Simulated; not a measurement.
# B_i (void) (+1) in a 126-atom cell of Si3N4 (P6_3/m)

Aim: the structure, spin and electronic states of B_i (void) in Si3N4 (P6_3/m) with charge +1. The model is a cell of 126 host atoms with 1 B put in.

Calculated with an electronic-structure code; plane-wave PAW DFT, PBEsol; relaxation and single points of a defect supercell at fixed charge in a uniform background.

### 1. Starting point

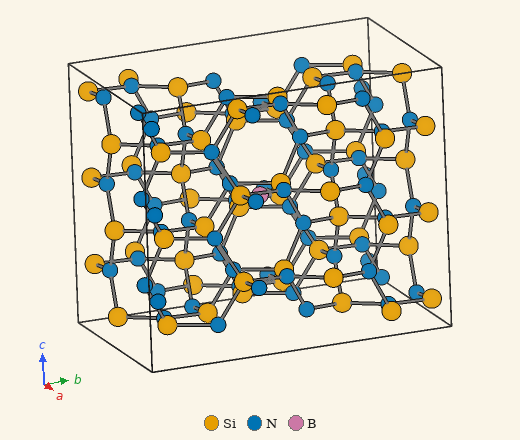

The starting structure, seen slightly off an axis (silicon orange, nitrogen blue, boron pink). Bonds to atoms that aren't drawn are left out.

The cell holds 127 atoms: 54 Si, 72 N and 1 B. Its edges and angles: a = 13.206 Å, b = 13.206 Å, c = 8.731 Å, α = 90.0°, β = 90.0°, γ = 120.0°. It derives from Si3N4 (space group P6_3/m). Nearest the centre at fractional (0.000, 1.000, 0.667): B127 at 0.00 Å, N121 at 2.52 Å, N117 at 2.52 Å, N112 at 2.52 Å, N76 at 2.52 Å, N69 at 2.52 Å, N84 at 2.52 Å, Si102 at 2.79 Å. The cell carries charge +1.

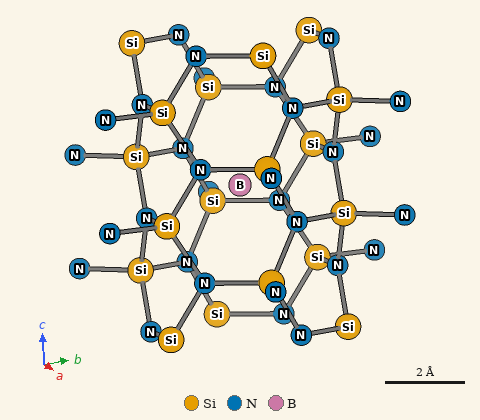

The atoms within 5 Å of the centre.

Known beforehand: the electronic dielectric constant, (4.29, 4.29, 4.37), and the static one, (8.29, 8.29, 8.25), from a response run on this crystal (DFPT, PBEsol) at that run's own cell.

The cell's shortest repeat is 8.7 Å.

### 2. Relaxation, PBEsol

Random displacements of about 0.05 Å break the site symmetry at the start, so that the relaxation can reach a distorted minimum if there is one. Forces are taken at one point at (¼, ¼, ¼). The cell holds 1 electron fewer than the neutral one, with a uniform background that keeps it neutral on the whole.

The input, qp1.relax/input.yaml:

```yaml
crystal:
  lattice:
    - [11.43668588, 6.60297367, 0.0]
    - [-11.43668588, 6.60297367, 0.0]
    - [0.0, 0.0, 2.91025578]
  atoms:
    - { symbol: Si, position: [0.01950046, 0.80655545, 0.75] }
    - { symbol: Si, position: [0.3528338, 0.47322211, 0.75] }
    - { symbol: Si, position: [0.68616713, 0.13988878, 0.75] }
    - { symbol: Si, position: [0.21294502, 0.01950046, 0.25] }
    - { symbol: Si, position: [0.54627835, 0.68616713, 0.25] }
    - { symbol: Si, position: [0.87961168, 0.3528338, 0.25] }
    - { symbol: Si, position: [0.13988878, 0.45372165, 0.25] }
    - { symbol: Si, position: [0.47322211, 0.12038832, 0.25] }
    - { symbol: Si, position: [0.80655545, 0.78705498, 0.25] }
    - { symbol: Si, position: [0.19344455, 0.21294502, 0.75] }
    - { symbol: Si, position: [0.52677789, 0.87961168, 0.75] }
    - { symbol: Si, position: [0.86011122, 0.54627835, 0.75] }
    - { symbol: Si, position: [0.12038832, 0.6471662, 0.75] }
    - { symbol: Si, position: [0.45372165, 0.31383287, 0.75] }
    - { symbol: Si, position: [0.78705498, 0.98049954, 0.75] }
    - { symbol: Si, position: [0.31383287, 0.86011122, 0.25] }
    - { symbol: Si, position: [0.6471662, 0.52677789, 0.25] }
    - { symbol: Si, position: [0.98049954, 0.19344455, 0.25] }
    - { symbol: "N", position: [0.0, 0.66666667, 0.75] }
    - { symbol: "N", position: [0.33333333, 0.33333333, 0.75] }
    - { symbol: "N", position: [0.66666667, 0.0, 0.75] }
    - { symbol: "N", position: [0.0, 0.33333333, 0.25] }
    - { symbol: "N", position: [0.33333333, 0.0, 0.25] }
    - { symbol: "N", position: [0.66666667, 0.66666667, 0.25] }
    - { symbol: "N", position: [0.21345843, 0.45653274, 0.75] }
    - { symbol: "N", position: [0.54679176, 0.12319941, 0.75] }
    - { symbol: "N", position: [0.8801251, 0.78986608, 0.75] }
    - { symbol: "N", position: [0.09025902, 0.8801251, 0.25] }
    - { symbol: "N", position: [0.42359235, 0.54679176, 0.25] }
    - { symbol: "N", position: [0.75692569, 0.21345843, 0.25] }
    - { symbol: "N", position: [0.12319941, 0.57640765, 0.25] }
    - { symbol: "N", position: [0.45653274, 0.24307431, 0.25] }
    - { symbol: "N", position: [0.78986608, 0.90974098, 0.25] }
    - { symbol: "N", position: [0.21013392, 0.09025902, 0.75] }
    - { symbol: "N", position: [0.54346726, 0.75692569, 0.75] }
    - { symbol: "N", position: [0.87680059, 0.42359235, 0.75] }
    - { symbol: "N", position: [0.1198749, 0.21013392, 0.25] }
    - { symbol: "N", position: [0.45320824, 0.87680059, 0.25] }
    - { symbol: "N", position: [0.78654157, 0.54346726, 0.25] }
    - { symbol: "N", position: [0.24307431, 0.78654157, 0.75] }
    - { symbol: "N", position: [0.57640765, 0.45320824, 0.75] }
    - { symbol: "N", position: [0.90974098, 0.1198749, 0.75] }
  supercell: [1, 1, 3]
  defects: [{ interstitial: { symbol: B, position: [0.0, 1.0, 0.666667] } }]
total_charge: 1
basis:
  ecutwfc: 420
  xc_grid: 2
hamiltonian:
  xc: pbesol
  pseudopotentials: { kind: paw, paw: { folder: soft_1 }, xc_functional: pbe }
kpoints:
  mp_grid: { grid: [1, 1, 1], shift: [0.25, 0.25, 0.25] }
scf:
  occupations: { method: fixed }
  max_iter: 100
output:
  forces: true
  charged_corrections: { epsilon: [4.29, 4.29, 4.37], static_epsilon: [8.29, 8.29, 8.25] }
relax:
  f_tol: 0.02
  max_steps: 80
  random_displacement: { amplitude: 0.05, seed: 6140 }
checkpoint:
  write: "../qp1.relax.run"
  compress: false
  write_wavefunctions: true
  write_every: 100000
```

On the command line:

```bash
> dft run input.yaml --threads 4 --pin off --max-ram 15073MiB --backend cpu --events-out ev --progress --plain --runs-dir out
```

Numbers of over 12 decimals in the logs are rounded to 6 here.

What it wrote:

```text
[... repeated set-up lines and file paths are left out, and long positions are rounded to six places ...]
Engine: dft, aarch64-unknown-linux-gnu
Pseudopotentials: kind: paw
Pseudopotential: Si, paw, valence charge 4, recommended cutoff 420 eV (normal), soft_1/Si.paw
Pseudopotential: N, paw, valence charge 5, recommended cutoff 420 eV (normal), soft_1/N.paw
Pseudopotential: B, paw, valence charge 3, recommended cutoff 420 eV (normal), soft_1/B.paw
Functional definition: PBEsol
  exchange = pbesol_x
  correlation = pbesol_c
Crystal: 127 atoms, lattice volume = 1318.628 Å³
Basis set: ecut = 420 eV, 25805 PW (Γ), exchange–correlation on 180×180×120 points (8 copies of the dense FFT grid, shifted against one another)
Bands: 416, of which v1, the nominal top of the filled ones, is band 289 counted from 1 (288 counted from 0)
Symmetry: 1 space group operations
k-points: 1
Non-local potential: Si, projectors of the file, l = 0: 2, l = 1: 2, l = 2: 1
Non-local potential: N, projectors of the file, l = 0: 2, l = 1: 2, l = 2: 1
Non-local potential: B, projectors of the file, l = 0: 2, l = 1: 2, l = 2: 1
PAW form: soft (Blöchl's): semilocal exchange-correlation on the pseudo side does not see the compensation charge
PAW frozen core: Si, regenerated for the run's functional, and the local potential with it (the file was generated under x = pbe(κ = 0.804, μ = 0.219515), c = pbe(β = 0.066725))
PAW frozen core: N, regenerated for the run's functional, and the local potential with it (the file was generated under x = pbe(κ = 0.804, μ = 0.219515), c = pbe(β = 0.066725))
PAW frozen core: B, regenerated for the run's functional, and the local potential with it (the file was generated under x = pbe(κ = 0.804, μ = 0.219515), c = pbe(β = 0.066725))
PAW one-centre angular grid: Si, 110 points (default); XC on 64 Gauss nodes
PAW one-centre angular grid: N, 110 points (default); XC on 64 Gauss nodes
PAW one-centre angular grid: B, 110 points (default); XC on 64 Gauss nodes
Initial density: superposition of atomic densities (chi_scale 0.1, normalization cell, long waves kept (reshape's long-wave potential 0.14 eV rms))
Initial wavefunctions: pseudopotential atomic-orbital guess
Functional: x = pbesol(κ = 0.804, μ = 0.123457), c = pbesol(β = 0.046)
SCF iter   1: F=—  HF=-61214.678463 eV  |F-HF|=—  |Δ(HF+E_count)|=         —  Δρ=1.50e-1  dr2=3.12e2  ethr=3.10e-3  ⟨swp⟩=6.0  Hψ=1654  notcnv=0  defer=124
preconditioner: auto → Resta (q_TF=auto, 2.378 Å⁻¹)  ε∞=3.6  [insulator: Δε(μ)=3.507 eV  Ē_g=15.308 eV  n_scr=282 (ndim 8)  ℏωp=24.6 eV  f_vac=0.008  ε∞_Penn≈3.6]
SCF iter   2: F=—  HF=-61119.785197 eV  |F-HF|=—  |Δ(HF+E_count)|=    9.49e1  Δρ=4.87e-2  dr2=1.78e1  ethr=3.10e-3  ⟨swp⟩=4.0  Hψ=943  notcnv=0  defer=124
SCF iter   3: F=—  HF=-61116.450697 eV  |F-HF|=—  |Δ(HF+E_count)|=    3.33e0  Δρ=2.39e-2  dr2=4.17e0  ethr=3.08e-3  ⟨swp⟩=1.0  Hψ=424  notcnv=0  defer=124
SCF iter   4: F=—  HF=-61115.830662 eV  |F-HF|=—  |Δ(HF+E_count)|=   6.20e-1  Δρ=2.97e-3  dr2=1.27e-1  ethr=7.22e-4  ⟨swp⟩=3.0  Hψ=587  notcnv=0  defer=125
SCF iter   5: F=—  HF=-61115.837427 eV  |F-HF|=—  |Δ(HF+E_count)|=   6.77e-3  Δρ=1.39e-3  dr2=2.93e-2  ethr=2.19e-5  ⟨swp⟩=3.0  Hψ=582  notcnv=0  defer=125
SCF iter   6: F=—  HF=-61115.850380 eV  |F-HF|=—  |Δ(HF+E_count)|=   1.30e-2  Δρ=4.69e-4  dr2=4.09e-3  ethr=5.07e-6  ⟨swp⟩=3.0  Hψ=546  notcnv=0  defer=125
SCF iter   7: F=—  HF=-61115.852632 eV  |F-HF|=—  |Δ(HF+E_count)|=   2.25e-3  Δρ=2.45e-4  dr2=1.01e-3  ethr=7.08e-7  ⟨swp⟩=2.0  Hψ=635  notcnv=0  defer=125
SCF iter   8: F=—  HF=-61115.853113 eV  |F-HF|=—  |Δ(HF+E_count)|=   4.82e-4  Δρ=6.30e-5  dr2=7.63e-5  ethr=1.75e-7  ⟨swp⟩=2.0  Hψ=585  notcnv=0  defer=125
SCF iter   9: F=—  HF=-61115.853290 eV  |F-HF|=—  |Δ(HF+E_count)|=   1.77e-4  Δρ=3.35e-5  dr2=1.53e-5  ethr=1.73e-9  ⟨swp⟩=5.0  Hψ=1414  notcnv=0
SCF iter  10: F=-61115.853294 eV  HF=-61115.853293 eV  |F-HF|=1.35e-7  |Δ(HF+E_count)|=   3.67e-6  Δρ=1.04e-5  dr2=1.46e-6  ethr=1.73e-9  ⟨swp⟩=4.0  Hψ=1183  notcnv=0
SCF 1 converged in 10 iterations: F = -61115.853294 eV  dr2 = 1.46e-6
  greatest PAW one-centre occupation: 0.797 electrons in one spin orbital (limit 2), on the N atom at site 116 (counted from 0), in its partial waves of l = 0
relax step   1: F+E_penalty+E_count = -61115.85329360 eV  Δ(F+E_penalty+E_count) = +0.000e0 eV  max|allowed force component| = 3.531e0 eV/Å  Δτ_max = 0.0000 Å  (10 SCF iters, dr2 threshold 1.00e-5 eV, accepted)
[... the SCF cycles and remarks between the steps are left out from here to the last step ...]
relax step   2: F+E_penalty+E_count = -61119.16955321 eV  Δ(F+E_penalty+E_count) = -3.316e0 eV  max|allowed force component| = 1.846e0 eV/Å  Δτ_max = 0.1285 Å  (6 SCF iters, dr2 threshold 1.00e-4 eV, accepted)
relax step   3: F+E_penalty+E_count = -61120.91732037 eV  Δ(F+E_penalty+E_count) = -1.748e0 eV  max|allowed force component| = 2.520e-1 eV/Å  Δτ_max = 0.0788 Å  (6 SCF iters, dr2 threshold 1.00e-4 eV, accepted)
relax step   4: F+E_penalty+E_count = -61120.97893053 eV  Δ(F+E_penalty+E_count) = -6.161e-2 eV  max|allowed force component| = 1.864e-1 eV/Å  Δτ_max = 0.0474 Å  (6 SCF iters, dr2 threshold 3.97e-6 eV, accepted)
relax step   5: F+E_penalty+E_count = -61121.00336968 eV  Δ(F+E_penalty+E_count) = -2.444e-2 eV  max|allowed force component| = 1.458e-1 eV/Å  Δτ_max = 0.0495 Å  (6 SCF iters, dr2 threshold 2.17e-6 eV, accepted)
relax step   6: F+E_penalty+E_count = -61121.03428708 eV  Δ(F+E_penalty+E_count) = -3.092e-2 eV  max|allowed force component| = 2.481e-1 eV/Å  Δτ_max = 0.1325 Å  (6 SCF iters, dr2 threshold 1.16e-5 eV, accepted)
relax step   7: F+E_penalty+E_count = -61121.09002800 eV  Δ(F+E_penalty+E_count) = -5.574e-2 eV  max|allowed force component| = 3.358e-1 eV/Å  Δτ_max = 0.1956 Å  (6 SCF iters, dr2 threshold 3.77e-5 eV, accepted)
relax step   8: F+E_penalty+E_count = -61121.15005666 eV  Δ(F+E_penalty+E_count) = -6.003e-2 eV  max|allowed force component| = 3.364e-1 eV/Å  Δτ_max = 0.1231 Å  (5 SCF iters, dr2 threshold 1.00e-4 eV, accepted)
relax step   9: F+E_penalty+E_count = -61121.17995913 eV  Δ(F+E_penalty+E_count) = -2.990e-2 eV  max|allowed force component| = 2.103e-1 eV/Å  Δτ_max = 0.0595 Å  (4 SCF iters, dr2 threshold 1.00e-4 eV, accepted)
relax step  10: F+E_penalty+E_count = -61121.19348207 eV  Δ(F+E_penalty+E_count) = -1.352e-2 eV  max|allowed force component| = 2.345e-1 eV/Å  Δτ_max = 0.1395 Å  (6 SCF iters, dr2 threshold 1.73e-5 eV, accepted)
relax step  11: F+E_penalty+E_count = -61121.26725336 eV  Δ(F+E_penalty+E_count) = -7.377e-2 eV  max|allowed force component| = 3.221e-1 eV/Å  Δτ_max = 0.2000 Å  (6 SCF iters, dr2 threshold 2.15e-5 eV, accepted)
relax step  12: F+E_penalty+E_count = -61121.34701696 eV  Δ(F+E_penalty+E_count) = -7.976e-2 eV  max|allowed force component| = 1.857e-1 eV/Å  Δτ_max = 0.2000 Å  (5 SCF iters, dr2 threshold 1.00e-4 eV, accepted)
relax step  13: F+E_penalty+E_count = -61121.35530107 eV  Δ(F+E_penalty+E_count) = -8.284e-3 eV  max|allowed force component| = 5.537e-2 eV/Å  Δτ_max = 0.0609 Å  (5 SCF iters, dr2 threshold 1.15e-5 eV, accepted)
relax step  14: F+E_penalty+E_count = -61121.35575813 eV  Δ(F+E_penalty+E_count) = -4.571e-4 eV  max|allowed force component| = 3.197e-2 eV/Å  Δτ_max = 0.0135 Å  (6 SCF iters, accepted)
SCF iter   1: F=—  HF=-61121.356906 eV  |F-HF|=—  |Δ(HF+E_count)|=         —  Δρ=1.81e-4  dr2=4.43e-4  ethr=9.52e-7  ⟨swp⟩=5.0  Hψ=796  notcnv=0  defer=125
SCF iter   2: F=—  HF=-61121.356806 eV  |F-HF|=—  |Δ(HF+E_count)|=   9.94e-5  Δρ=8.99e-5  dr2=9.00e-5  ethr=7.66e-8  ⟨swp⟩=2.0  Hψ=478  notcnv=0  defer=122
SCF iter   3: F=—  HF=-61121.356022 eV  |F-HF|=—  |Δ(HF+E_count)|=   7.85e-4  Δρ=2.54e-5  dr2=8.03e-6  ethr=1.56e-8  ⟨swp⟩=2.0  Hψ=512  notcnv=0  defer=121
SCF iter   4: F=—  HF=-61121.356020 eV  |F-HF|=—  |Δ(HF+E_count)|=   1.41e-6  Δρ=1.00e-5  dr2=1.37e-6  ethr=1.39e-9  ⟨swp⟩=2.0  Hψ=584  notcnv=0  defer=121
SCF iter   5: F=-61121.356020 eV  HF=-61121.356020 eV  |F-HF|=1.62e-9  |Δ(HF+E_count)|=   2.35e-7  Δρ=2.42e-6  dr2=9.40e-8  ethr=1.73e-11  ⟨swp⟩=3.0  Hψ=1582  notcnv=0
SCF 15 converged in 5 iterations: F = -61121.356020 eV  dr2 = 9.40e-8
relax step  15: F+E_penalty+E_count = -61121.35602025 eV  Δ(F+E_penalty+E_count) = -2.621e-4 eV  max|allowed force component| = 7.173e-3 eV/Å  Δτ_max = 0.0078 Å  (5 SCF iters, accepted)
NSCF: frozen V_eff on 1 k-points
the band table was solved once a step of the walk had ended and its energy, with any forces and stress, was formed, with the checks that follow a solve (2122 applications of the Hamiltonian). They found nothing against the state; [...]
SCF converged after 5 iterations
Free energy (F): -61121.356020 eV
Harris-Foulkes:  -61121.356020 eV  (|F-HF|=1.62e-9)
Internal energy: -61121.356020 eV  (E = F + TS)
E sigma→0 (E₀):  -61121.356020 eV
Fermi energy:    8.752356 eV
--- Per-component energies (eV) ---
  E_band       = 521.636432
  E_kinetic    = 11976.303205
  E_local      = -18060.193983  (includes V_loc(G=0)·N_el)
  E_nonlocal   = 3681.476275
  E_hartree    = 6339.146080
  E_xc         = -7394.821999
  E_vxc        = -8155.035529  (∫ρ·V_xc dr)
  E_paw        = -35868.754392  (= ΣΔE_a)
  E_vpaw       = -1599.269499  (= ΣTr[D̂ρ^β])
  E_aug_tail   = 0.064565  (compensation charges beyond the density's cutoff)
  E_ewald      = -21798.317874
  E_core_change = 3.742103  (= ΣΔE_core)
  E_smearing   = -0.000000  (= −TS)
  E_closure    = -0.000000  (closes the sum)
  E_deformation_potential = 16.381094  (in the stress; not in F)
  Σ components = -61121.356020   (vs F -61121.356020, Δ=0.00e0)
--- Forces (eV/Å), atoms counted from 1 ---
  atom   1  Si    -0.00102860    -0.00281955    -0.00203342
  atom   2  Si    -0.00128070     0.00268187    -0.00064766
  [... 66 atoms left out ...]
  atom  69  N      0.00452227     0.00422335    -0.00004794
  [... 6 atoms left out ...]
  atom  76  N      0.00087602    -0.00515326     0.00053587
  [... 7 atoms left out ...]
  atom  84  N      0.00175306     0.00204618    -0.00004906
  [... 3 atoms left out ...]
  atom  88  Si    -0.00543534    -0.00112765    -0.00269049
  [... 4 atoms left out ...]
  atom  93  Si    -0.00514135    -0.00156879     0.00117732
  [... 8 atoms left out ...]
  atom 102  Si    -0.00015143    -0.00257639     0.00377080
  [... 9 atoms left out ...]
  atom 112  N      0.00048101    -0.00019596     0.00020102
  [... 4 atoms left out ...]
  atom 117  N      0.00200535     0.00067331    -0.00166748
  [... 3 atoms left out ...]
  atom 121  N      0.00051033    -0.00127474     0.00166847
  [... 5 atoms left out ...]
  atom 127  B      0.00411326    -0.00149684    -0.00046835
  max |Σ_I F_I| component: 7.31e-5 eV/Å
--- Charged-cell corrections in eV (Makov–Payne, q = +1.000 e, ε = [8.290, 8.290, 8.250]) ---
  F (periodic)     = -61121.356020  (uncorrected; the corrections below are reported, never added to it)
  E_corr1          = +0.218289  (monopole, q²α_M/2ε̄L, of the cell on which ε is isotropic)
  F Makov-Payne    = -61121.137731  (F + E_corr1; no measured alignment; for a localised charge, not one spread in a band: unchecked)
  no potential alignment in this run, which stands beside a crystal: run the host's input off dft write-host-input, and read the two finished runs by dft place-levels (neither reads a slab, a wire or a sheet, whose cell leaves a vacuum)
--- Band table (eV) ---
  k-point 0: bands = ["-10.1447", "-9.6589", "-9.5547", "-9.4055", [... 408 left out ...] "17.1828", "17.2207", "17.2373", "17.2639"]
--- Relaxed structure (15 steps of the walk, 15 accepted, 0 SCFs on fresh bases) ---
  F+E_penalty+E_count = -61121.35602025 eV   max|allowed force component| = 7.173e-3 eV/Å
  atoms:
    - { symbol: Si, position: [0.017597, 0.805269, 0.249082] }
    - { symbol: Si, position: [0.352340, 0.473462, 0.249966] }
    [... 66 atoms left out ...]
    - { symbol: N, position: [0.874207, 0.778894, 0.583509] }
    [... 6 atoms left out ...]
    - { symbol: N, position: [0.192630, 0.082545, 0.583576] }
    [... 7 atoms left out ...]
    - { symbol: N, position: [0.905270, 0.123146, 0.583520] }
    [... 3 atoms left out ...]
    - { symbol: Si, position: [0.214684, 0.016786, 0.757264] }
    [... 4 atoms left out ...]
    - { symbol: Si, position: [0.805166, 0.785406, 0.749841] }
    [... 8 atoms left out ...]
    - { symbol: Si, position: [0.977104, 0.193765, 0.750171] }
    [... 9 atoms left out ...]
    - { symbol: N, position: [0.089451, 0.880016, 0.749654] }
    [... 4 atoms left out ...]
    - { symbol: N, position: [0.789542, 0.908765, 0.749788] }
    [... 3 atoms left out ...]
    - { symbol: N, position: [0.118446, 0.210880, 0.750013] }
    [... 5 atoms left out ...]
    - { symbol: B, position: [0.058097, 0.018480, 0.583918] }
```

It took 5.6 min on 4 threads of Arm Neoverse V2, shared host; peak memory 3.1 GiB; 22 min of CPU time.

The steps of the relaxation:

| step | energy less that of the first step (eV) | largest force component (eV/Å) |
| --- | --- | --- |
| 1 | 0.0000 | 3.5315 |
| 2 | -3.3163 | 1.8460 |
| 3 | -5.0640 | 0.2520 |
| 4 | -5.1256 | 0.1864 |
| 5 | -5.1501 | 0.1458 |
| 6 | -5.1810 | 0.2481 |
| 7 | -5.2367 | 0.3358 |
| 8 | -5.2968 | 0.3364 |
| 9 | -5.3267 | 0.2103 |
| 10 | -5.3402 | 0.2346 |
| 11 | -5.4140 | 0.3221 |
| 12 | -5.4937 | 0.1857 |
| 13 | -5.5020 | 0.0554 |
| 14 | -5.5025 | 0.0320 |
| 15 | -5.5027 | 0.0072 |

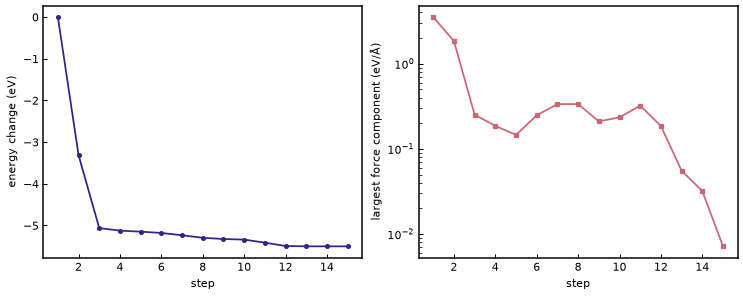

Energy and largest force along the relaxation.

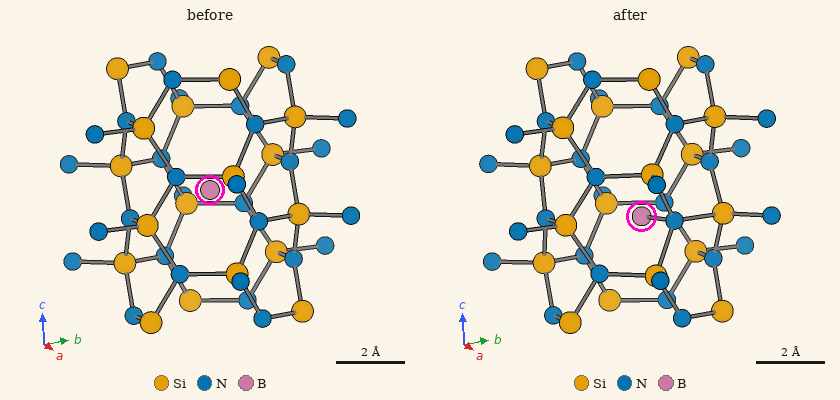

Before and after: the atoms that start within 5 Å of the centre. B127, which moves most, is ringed if it is among them.

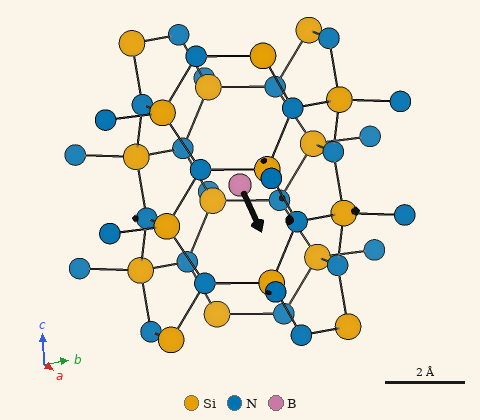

Displacements in the relaxation from the typed sites near the centre, exaggerated, the mean shift taken out; the longest in the cell stands for 0.99 Å.

The atoms that moved most (Å, from the sites as typed, ahead of the random displacement, the mean shift of all atoms taken out):

| atom | dx | dy | dz | length |
| --- | --- | --- | --- | --- |
| B127 | 0.454 | 0.507 | -0.719 | 0.990 |
| N76 | -0.112 | -0.165 | 0.006 | 0.199 |
| Si52 | -0.141 | 0.105 | 0.006 | 0.176 |
| N69 | 0.058 | -0.110 | 0.005 | 0.125 |
| N84 | -0.088 | -0.006 | 0.006 | 0.089 |
| Si88 | 0.051 | -0.005 | 0.067 | 0.085 |
| Si46 | 0.051 | -0.005 | -0.056 | 0.076 |
| Si60 | -0.042 | -0.019 | 0.006 | 0.046 |

The largest force component ends at 0.0072 eV/Å, within the tolerance of 0.02 eV/Å. The energy fell by 5.50 eV, counted from the randomly displaced start.

Neighbours of B127 at the end:

| atom | distance (Å) |
| --- | --- |
| N76 | 1.539 |
| Si52 | 2.423 |
| N112 | 2.523 |
| N70 | 2.528 |
| Si88 | 2.572 |
| Si46 | 2.575 |
| Si43 | 2.608 |
| N121 | 2.677 |
| N79 | 2.681 |

Among the atoms that came to bonding distance: N76–B127 1.54 Å (from 2.52).

[end of part 1 of 2]

[Logs are printed without paths, hosts, clocks, repeated set-up lines and the standing remarks that a program may print on its own settings, such as how far it seeks lower states.]

[Hosts, paths, dates, database ids (printed as entryN), source tags and the programs' standing remarks are cut or masked in the printed files.]

[A defect's name tells the site on which it was built; relaxed atoms can leave that site.]

[For some hosts the program warned that the k-mesh of the response run may be too coarse for force constants and the static dielectric constant; such warnings are not shown here.]
